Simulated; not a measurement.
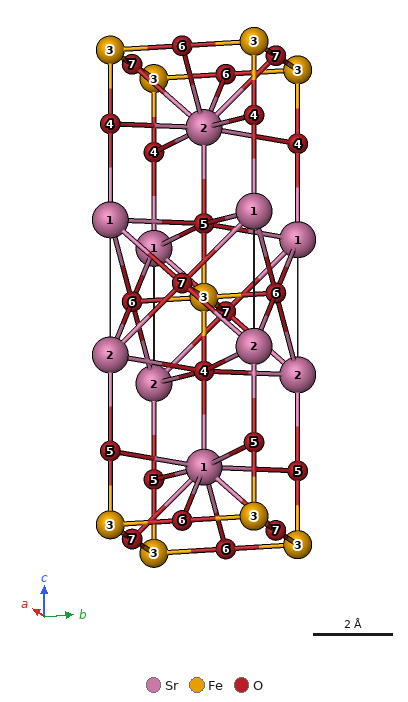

*The structure as given in the input (ball-and-stick view of the cell 2 times as large as that of the calculation, set on its symmetry axes, seen at an oblique angle; atoms are numbered from 1 in the order of the input). An atom can appear more than once, as a periodic image.*

Run report: Sr₂FeO₄, single-point calculation

The run: single-point calculation of Sr₂FeO₄ (7 atoms in the cell). Method and program: DFT PBEsol, scalar-relativistic, plane waves, PAW; levels and slopes on a dense k mesh at the converged density, spin-polarised.

The structure derives from a Materials Project entry. Figures and captions count atoms from 1; the log counts them from 0 in places.

**Input file**
```yaml
crystal:
  lattice:
    - [-1.91984763, 1.91984763, 6.19082456]
    - [1.91984763, -1.91984763, 6.19082456]
    - [1.91984763, 1.91984763, -6.19082456]
  atoms:
    - { symbol: Sr, position: [0.64234767, 0.64234767, 0.0] }
    - { symbol: Sr, position: [0.35765233, 0.35765233, 0.0] }
    - { symbol: Fe, position: [0.0, 0.0, 0.0], spin: 4.0 }
    - { symbol: O, position: [0.8445904, 0.8445904, 0.0] }
    - { symbol: O, position: [0.1554096, 0.1554096, 0.0] }
    - { symbol: O, position: [0.5, 0.0, 0.5] }
    - { symbol: O, position: [0.0, 0.5, 0.5] }
basis:
  ecutwfc: 420
kpoints:
  mp_grid: { grid: [14, 14, 14] }
hamiltonian:
  xc: pbesol
  pseudopotentials: { kind: paw }
scf:
  occupations: { method: gaussian, width: 0.05 }
output:
  forces: true
  eigenvalues: true
  eigenstates:
    nscf_kmesh: { grid: [24, 24, 24] }
    top_band: c6
    de_dk: true
    localisation: true
  stress: true
  populations: true
checkpoint:
  write: ck
  compress: false
  write_wavefunctions: false
  write_every: 100000
magnetization:
  spin_polarized: true
```

Launch command:
```bash
dft run input.yaml --threads 2 --pin off --max-ram 5120MiB --backend cpu --events-out ev --progress --plain --runs-dir out
```

**The program's output**
```
basis.fft_grid_basis auto: the FFT boxes are laid along the combinations [[1, 0, 1], [0, 1, 1], [0, 0, 1]] of the cell's own vectors, 3.840, 3.840 and 6.760 Å long. The dense box has 27×27×48 points. Along the cell's own vectors, as sized, it would have 48×48×48, 3.16 times as many. Of the 16 symmetry operations that the crystal satisfies within crystal.symmetry.tolerance (time reversal apart; of a slab, those that keep its plane) the dense box along the cell's own vectors carries 16, and the one as laid loses 12 of those. basis.fft_grid_basis: typed keeps the cell's own vectors: state it where this run's energies or levels are differenced outside the engine with another run's, or held beside a run that keeps those vectors.
Engine: dft, aarch64-unknown-linux-gnu
Pseudopotentials: kind: paw
Pseudopotential: Sr, paw, valence charge 10, recommended cutoff 420 eV (normal), Sr.paw
Pseudopotential: Fe, paw, valence charge 16, recommended cutoff 420 eV (normal), Fe.paw
Pseudopotential: O, paw, valence charge 6, recommended cutoff 420 eV (normal), O.paw
Functional definition: PBEsol
  exchange = pbesol_x
  correlation = pbesol_c
Crystal: 7 atoms, lattice volume = 91.273 Å³
Basis set: ecut = 420 eV, 1809 PW (Γ), FFT grids on a1+a3, a2+a3, a3, exchange–correlation on 54×54×96 points (8 copies of the dense FFT grid, shifted against one another)
Bands: 39, of which v1, the nominal top of the filled ones, is band 30 counted from 1 (29 counted from 0)
Symmetry: 16 space group operations
Space group: I4/mmm (ITA 139), of the structure as read, at distance tolerance 4.5e-5 Å
Magnetic group: BNS 139.531 (UNI 1191), of the structure as read, at distance tolerance 4.5e-5 Å
k-points: 244 of 2744
Non-local potential: Sr, projectors of the file, l = 0: 3, l = 1: 2, l = 2: 2
Non-local potential: Fe, projectors of the file, l = 0: 3, l = 1: 2, l = 2: 3, l = 3: 1
Non-local potential: O, projectors of the file, l = 0: 2, l = 1: 2, l = 2: 1
PAW form: soft (Blöchl's): semilocal exchange-correlation on the pseudo side does not see the compensation charge
PAW frozen core: Sr, regenerated for the run's functional, and the local potential with it (the file was generated under x = pbe(κ = 0.804, μ = 0.2195149727645171), c = pbe(β = 0.06672455060314922))
PAW frozen core: Fe, regenerated for the run's functional, and the local potential with it (the file was generated under x = pbe(κ = 0.804, μ = 0.2195149727645171), c = pbe(β = 0.06672455060314922))
PAW frozen core: O, regenerated for the run's functional, and the local potential with it (the file was generated under x = pbe(κ = 0.804, μ = 0.2195149727645171), c = pbe(β = 0.06672455060314922))
PAW one-centre angular grid: Sr, 110 points (default); XC on 64 Gauss nodes
PAW one-centre angular grid: Fe, 590 points (default); XC on 64 Gauss nodes
PAW one-centre angular grid: O, 110 points (default); XC on 64 Gauss nodes
Initial density: superposition of atomic densities (chi_scale 0.1, normalization cell, long waves kept (reshape's long-wave potential 0.14 eV rms))
Starting moments: Σ|m| = 4 μB on 1 of 7 sites
Initial wavefunctions: pseudopotential atomic-orbital guess
Functional: x = pbesol(κ = 0.804, μ = 0.12345679012345678), c = pbesol(β = 0.046)
SCF iter   1: F=—  HF=-13684.913406 eV  |F-HF|=—  |Δ(HF+E_count)|=         —  Δρ=5.22e-2 (↑5.22e-2 ↓3.98e-2)  dr2=7.21e0  dr2_m=4.54e-1  M=3.388 μB ∫|m|=3.501 μB  β_m=0.30  ethr=3.10e-3  ⟨swp⟩=8.1  Hψ=93656  notcnv=0  defer=32
Mixer restart at iter 1: flushing history
preconditioner: auto → Kerker (q_TF=auto, 2.544 Å⁻¹)  [metal: Δε(μ)=0.003 eV  Ē_g=13.126 eV  σ=0.050 eV  W_gap=0.03  n_scr=32 (ndim 8)  ℏωp=26.9 eV  f_vac=0.000  D(μ)=2.12/eV (n_scr^D=12)]
spin=Collinear: Kerker preconditioning applied to the charge; magnetization (m = ρ↑ − ρ↓) channel mixes plain (no charge-response kernel on spin).
SCF iter   2: F=—  HF=-13683.675903 eV  |F-HF|=—  |Δ(HF+E_count)|=    1.24e0  Δρ=3.18e-2 (↑3.18e-2 ↓2.39e-2)  dr2=3.34e0  dr2_m=1.89e-1  M=3.436 μB ∫|m|=3.545 μB  β_m=0.54  ethr=3.10e-3  ⟨swp⟩=3.1  Hψ=32926  notcnv=0  defer=1595
SCF iter   3: F=—  HF=-13682.837573 eV  |F-HF|=—  |Δ(HF+E_count)|=   8.38e-1  Δρ=1.11e-2 (↑1.03e-2 ↓1.11e-2)  dr2=4.16e-1  dr2_m=4.42e-2  M=3.402 μB ∫|m|=3.511 μB  β_m=0.65  ethr=3.10e-3  ⟨swp⟩=2.9  Hψ=32414  notcnv=0  defer=1595
SCF iter   4: F=—  HF=-13682.832425 eV  |F-HF|=—  |Δ(HF+E_count)|=   5.15e-3  Δρ=7.02e-3 (↑4.56e-3 ↓7.02e-3)  dr2=5.64e-2  dr2_m=1.74e-2  M=3.355 μB ∫|m|=3.460 μB  β_m=0.83  ethr=6.94e-4  ⟨swp⟩=2.7  Hψ=36051  notcnv=0  defer=1781
SCF iter   5: F=—  HF=-13682.837949 eV  |F-HF|=—  |Δ(HF+E_count)|=         —  Δρ=4.18e-3 (↑2.56e-3 ↓4.18e-3)  dr2=2.46e-2  dr2_m=2.96e-3  M=3.344 μB ∫|m|=3.442 μB  β_m=0.83  ethr=9.40e-5  ⟨swp⟩=2.4  Hψ=31481  notcnv=0  defer=1781
Mixer restart at iter 5: flushing history
SCF iter   6: F=—  HF=-13682.845651 eV  |F-HF|=—  |Δ(HF+E_count)|=   7.70e-3  Δρ=2.19e-3 (↑2.19e-3 ↓9.88e-4)  dr2=3.91e-3  dr2_m=4.54e-4  M=3.341 μB ∫|m|=3.439 μB  β_m=0.80  ethr=4.10e-5  ⟨swp⟩=2.2  Hψ=35352  notcnv=0  defer=1784
SCF iter   7: F=—  HF=-13682.845548 eV  |F-HF|=—  |Δ(HF+E_count)|=   1.03e-4  Δρ=7.60e-4 (↑6.03e-4 ↓7.60e-4)  dr2=1.65e-3  dr2_m=2.64e-5  M=3.342 μB ∫|m|=3.440 μB  β_m=0.73  ethr=6.52e-6  ⟨swp⟩=2.0  Hψ=38266  notcnv=0  defer=1780
SCF iter   8: F=—  HF=-13682.845316 eV  |F-HF|=—  |Δ(HF+E_count)|=   2.33e-4  Δρ=3.58e-4 (↑2.85e-4 ↓3.58e-4)  dr2=2.65e-4  dr2_m=3.46e-6  M=3.342 μB ∫|m|=3.441 μB  β_m=0.73  ethr=2.75e-6  ⟨swp⟩=2.0  Hψ=34635  notcnv=0  defer=1778
SCF iter   9: F=—  HF=-13682.845425 eV  |F-HF|=—  |Δ(HF+E_count)|=   1.09e-4  Δρ=1.85e-4 (↑1.13e-4 ↓1.85e-4)  dr2=6.55e-5  dr2_m=2.72e-6  M=3.343 μB ∫|m|=3.441 μB  β_m=0.87  ethr=4.41e-7  ⟨swp⟩=2.0  Hψ=25844  notcnv=0  defer=1780
SCF iter  10: F=—  HF=-13682.845469 eV  |F-HF|=—  |Δ(HF+E_count)|=   4.44e-5  Δρ=5.69e-5 (↑4.11e-5 ↓5.69e-5)  dr2=1.02e-5  dr2_m=2.10e-7  M=3.343 μB ∫|m|=3.441 μB  β_m=0.93  ethr=1.09e-7  ⟨swp⟩=2.1  Hψ=27115  notcnv=0  defer=1781
SCF iter  11: F=—  HF=-13682.845475 eV  |F-HF|=—  |Δ(HF+E_count)|=   6.32e-6  Δρ=2.15e-5 (↑2.15e-5 ↓2.11e-5)  dr2=2.34e-6  dr2_m=5.56e-9  M=3.343 μB ∫|m|=3.441 μB  β_m=0.94  ethr=1.70e-8  ⟨swp⟩=2.6  Hψ=28778  notcnv=0  defer=1781
SCF iter  12: F=—  HF=-13682.845476 eV  |F-HF|=—  |Δ(HF+E_count)|=   8.08e-7  Δρ=8.22e-6 (↑7.68e-6 ↓8.22e-6)  dr2=3.13e-7  dr2_m=5.26e-9  M=3.343 μB ∫|m|=3.441 μB  β_m=0.96  ethr=3.91e-9  ⟨swp⟩=2.4  Hψ=29031  notcnv=0  defer=1781
SCF iter  13: F=—  HF=-13682.845476 eV  |F-HF|=—  |Δ(HF+E_count)|=   7.67e-8  Δρ=2.74e-6 (↑2.49e-6 ↓2.74e-6)  dr2=5.28e-8  dr2_m=5.41e-10  M=3.343 μB ∫|m|=3.441 μB  β_m=0.98  ethr=5.22e-10  ⟨swp⟩=2.0  Hψ=25974  notcnv=0  defer=1781
SCF iter  14: F=—  HF=-13682.845476 eV  |F-HF|=—  |Δ(HF+E_count)|=   7.44e-9  Δρ=1.99e-6 (↑1.10e-6 ↓1.99e-6)  dr2=1.59e-8  dr2_m=2.25e-10  M=3.343 μB ∫|m|=3.441 μB  β_m=0.99  ethr=8.80e-11  ⟨swp⟩=2.1  Hψ=23981  notcnv=0  defer=1781
SCF iter  15: F=—  HF=-13682.845476 eV  |F-HF|=—  |Δ(HF+E_count)|=   1.97e-9  Δρ=5.50e-7 (↑4.32e-7 ↓5.50e-7)  dr2=6.60e-10  dr2_m=2.29e-11  M=3.343 μB ∫|m|=3.441 μB  β_m=0.99  ethr=2.65e-11  ⟨swp⟩=2.1  Hψ=24881  notcnv=0  defer=1781
SCF iter  16: F=—  HF=-13682.845476 eV  |F-HF|=—  |Δ(HF+E_count)|=  8.15e-10  Δρ=1.90e-7 (↑1.36e-7 ↓1.90e-7)  dr2=8.41e-11  dr2_m=2.96e-12  M=3.343 μB ∫|m|=3.441 μB  β_m=1.00  ethr=1.10e-12  ⟨swp⟩=2.1  Hψ=30770  notcnv=0  defer=1781
SCF iter  17: F=—  HF=-13682.845476 eV  |F-HF|=—  |Δ(HF+E_count)|=  7.28e-12  Δρ=3.68e-8 (↑3.01e-8 ↓3.68e-8)  dr2=4.58e-12  dr2_m=8.97e-14  M=3.343 μB ∫|m|=3.441 μB  β_m=1.00  ethr=1.00e-12  ⟨swp⟩=1.0  Hψ=19046  notcnv=0  defer=1781
SCF iter  18: F=-13682.845476 eV  HF=-13682.845476 eV  |F-HF|=9.09e-12  |Δ(HF+E_count)|=  7.28e-12  Δρ=3.66e-8 (↑2.52e-8 ↓3.66e-8)  dr2=3.45e-12  dr2_m=5.98e-14  M=3.343 μB ∫|m|=3.441 μB  ethr=1.00e-12  ⟨swp⟩=12.9  Hψ=108336  notcnv=0
SCF 1 converged in 18 iterations: F = -13682.845476 eV  dr2 = 3.45e-12
  greatest PAW one-centre occupation: 1.001 electrons in one spin orbital (limit 2), on the Fe atom at site 2 (counted from 0), in its partial waves of l = 1
```

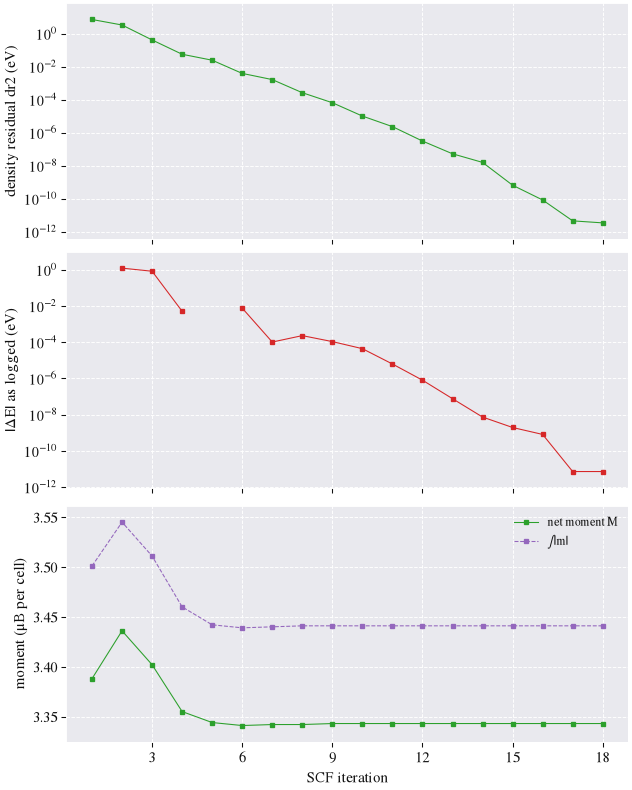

*Convergence of the self-consistent field: density residual dr2, size of the energy change and magnetic moment against the SCF iteration.*

The residual falls at every step. The net moment stays at 3.3 μB per cell.

```
NSCF: frozen V_eff on 1063 k-points
SCF converged after 18 iterations
Magnetization: 3.3427 μB (31.6713 up, 28.3287 down)
Absolute magnetization: 3.4478 μB (∫|ρ↑−ρ↓|, with the PAW one-centre terms)
Spin contamination: 0.0495 ħ² per cell (⟨S²⟩ above its minimum at these occupations)
Per-site moments (μB) at R_I (Å): [(0.005345652346098291, 1.0329406394714948), (0.0053456523460985615, 1.0329406394714953), (2.594380405799544, 0.7919371473750001), (0.07442365248505366, 0.7937436940453156), (0.07442365248505328, 0.7937436940453153), (0.1260577340222493, 0.7919371473750001), (0.12605773402224982, 0.7919371473750001)]
Free energy (F): -13682.845476 eV
Harris-Foulkes:  -13682.845476 eV  (|F-HF|=9.09e-12)
Internal energy: -13682.842195 eV  (E = F + TS)
E sigma→0 (E₀):  -13682.843836 eV
Entropy (-TS):   -0.003281 eV (-0.469 meV/atom)
Fermi energy:    10.417157 eV
--- Per-component energies (eV) ---
  E_band       = -437.874847
  E_kinetic    = 1534.288105
  E_local      = -6121.742474  (includes V_loc(G=0)·N_el)
  E_nonlocal   = 817.486056
  E_hartree    = 2348.202258
  E_xc         = -753.976690
  E_vxc        = -851.350313  (∫ρ·V_xc dr)
  E_paw        = -7227.332306  (= ΣΔE_a)
  E_vpaw       = -512.971785  (= ΣTr[D̂ρ^β])
  E_aug_tail   = 0.010990  (compensation charges beyond the density's cutoff)
  E_ewald      = -4280.367183
  E_core_change = 0.589048  (= ΣΔE_core)
  E_smearing   = -0.003281  (= −TS)
  E_closure    = 0.000000  (closes the sum)
  Σ components = -13682.845476   (vs F -13682.845476, Δ=0.00e0)
--- Forces (eV/Å), atoms counted from 1 ---
  atom   1  Sr     0.00000000    -0.00000000    -0.15956808
  atom   2  Sr     0.00000000     0.00000000     0.15956808
  atom   3  Fe    -0.00000000     0.00000000     0.00000000
  atom   4  O      0.00000000    -0.00000000     0.12605692
  atom   5  O      0.00000000     0.00000000    -0.12605692
  atom   6  O      0.00000000     0.00000000     0.00000000
  atom   7  O      0.00000000     0.00000000     0.00000000
  max |Σ_I F_I| component: 7.30e-30 eV/Å
--- Stress (GPa, compression-positive) ---
       -3.999901       0.000000       0.000000
        0.000000      -3.999901       0.000000
        0.000000       0.000000      -4.400838
  P = ⅓ Tr σ = -4.1335 GPa (-41.335 kbar)
--- Band table (eV; the first three rows and the last of 488) ---
  k-point 0 ↑: bands = ["-79.7033", "-45.9438", "-45.7607", "-45.7607", "-23.1076", "-23.0119", "-8.8846", "-7.3651", "-7.1639", "-6.8537", "-5.1101", "-5.1101", "-5.0511", "-5.0511", "-4.7618", "-4.5666", "5.1165", "5.2684", "5.2684", "5.9166", "5.9166", "5.9307", "6.6275", "7.1965", "7.9066", "7.9066", "7.9561", "8.6196", "8.7149", "8.7149", "8.7710", "8.7710", "9.7481", "13.8989", "14.5440", "15.3185", "15.9304", "16.6342", "16.6342"]
  k-point 1 ↑: bands = ["-79.7033", "-45.9438", "-45.7608", "-45.7608", "-23.1032", "-23.0107", "-8.8475", "-7.3978", "-7.2009", "-6.9087", "-5.1315", "-5.0521", "-5.0308", "-4.9878", "-4.7477", "-4.5870", "5.0555", "5.1592", "5.1679", "5.5413", "5.7980", "6.2643", "6.4847", "7.3551", "7.6065", "7.9630", "8.2084", "8.4761", "8.5863", "8.7390", "8.7681", "8.9856", "9.9209", "14.1450", "14.5760", "15.4944", "16.0597", "16.6935", "16.7592"]
  k-point 2 ↑: bands = ["-79.7033", "-45.9438", "-45.7610", "-45.7610", "-23.0910", "-23.0075", "-8.7418", "-7.4851", "-7.2710", "-7.0202", "-5.1908", "-4.9782", "-4.9628", "-4.8590", "-4.6927", "-4.6437", "4.7038", "4.8850", "5.0961", "5.1736", "5.5617", "6.0852", "6.5492", "7.5384", "7.6960", "7.9937", "8.1596", "8.2398", "8.5114", "8.6563", "8.7732", "9.6730", "10.2801", "14.6819", "14.6898", "15.9943", "16.4016", "16.9331", "17.0997"]
  k-point 243 ↓: bands = ["-76.4068", "-42.7297", "-42.5494", "-42.5494", "-23.0624", "-23.0450", "-8.7784", "-7.0865", "-6.8514", "-6.5333", "-5.1781", "-5.1781", "-5.0119", "-4.9597", "-4.9597", "-4.5672", "5.4838", "5.4838", "6.0442", "6.4584", "7.5282", "7.5806", "7.5806", "7.8978", "7.8978", "7.9607", "8.8552", "8.8552", "9.3289", "10.6177", "10.6177", "10.6958", "11.8071", "13.6395", "14.8523", "15.4954", "16.7414", "17.3166", "17.4370"]
--- Löwdin populations: 7 sites ---
  site symbol       q [e]    m [muB]
     0     Sr      8.3090     0.0105
     1     Sr      8.3090     0.0105
     2     Fe     14.7632     2.6707
     3      O      7.0486     0.1170
     4      O      7.0486     0.1170
     5      O      6.9198     0.1958
     6      O      6.9198     0.1958
  spilling = 0.011364 (of n_electrons = 60.000000)
--- Fermi surface from the table of eigenstates, both spin states counted (twice the sheets' area in a run without spin) ---
  How far the three rows differ hints at the mesh's error and does not bound it.
  reading                E - E_F (eV)   area (Å⁻²)  resistivity times mean free path along x, y, z (Ω·m²), under one mean free path over the surface
  by tetrahedra               -0.0095       10.623  2.2091e-15  2.2091e-15  7.2932e-15
  by the states' slopes       -0.0088       10.646  2.2277e-15  2.2277e-15  6.8067e-15
  on every second point       -0.0097       10.468  2.2333e-15  2.2333e-15  7.5927e-15
```

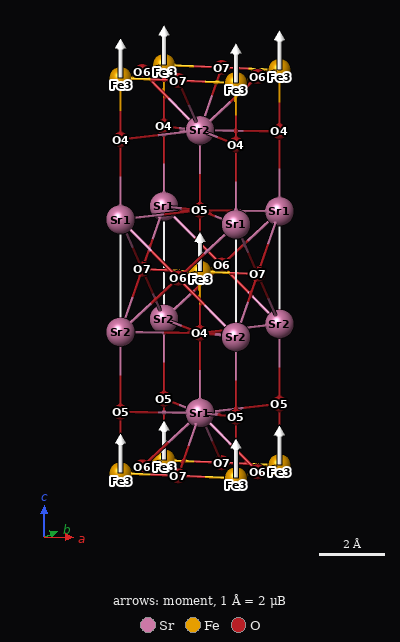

*Magnetic moments of the sites as white arrows (ball-and-stick view of the cell 2 times as large as that of the calculation, set on its symmetry axes, seen slightly off an axis; atoms are numbered from 1 in the order of the input); small moments hardly show. The run is collinear, so the axis drawn is arbitrary.*

Site moments: Fe3 (2.59 μB); O6, O7 (0.13 μB); O4, O5 (0.07 μB). They are counted near the atoms and needn't add up to the moment of the cell.

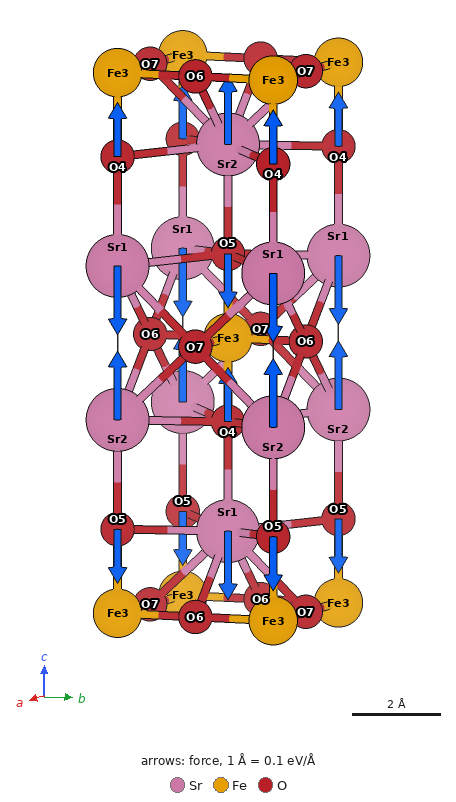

*Forces on the atoms as blue arrows (ball-and-stick view of the cell 2 times as large as that of the calculation, set on its symmetry axes, seen slightly off an axis; atoms are numbered from 1 in the order of the input).*

The largest act on Sr1, Sr2 (0.16 eV/Å); O4, O5 (0.13 eV/Å). The geometry is not a stationary point of this energy.

**Results in brief**

- outcome: converged
- space group (tolerance 0.01 Å): I4/mmm (139)
- electrons treated: 60
- free energy: −13682.8455 eV
- Fermi energy: 10.417 eV
- net moment of the cell: 3.34 μB
- integrated absolute moment: 3.45 μB
- pressure: −4.13 GPa
- largest force (length of the vector): 0.160 eV/Å
- hardware: 2 threads of Arm Neoverse N1, 98 GiB of memory available, shared host
- wall time: 8.4 min (CPU time 17 min)
- peak memory: 2.8 GiB
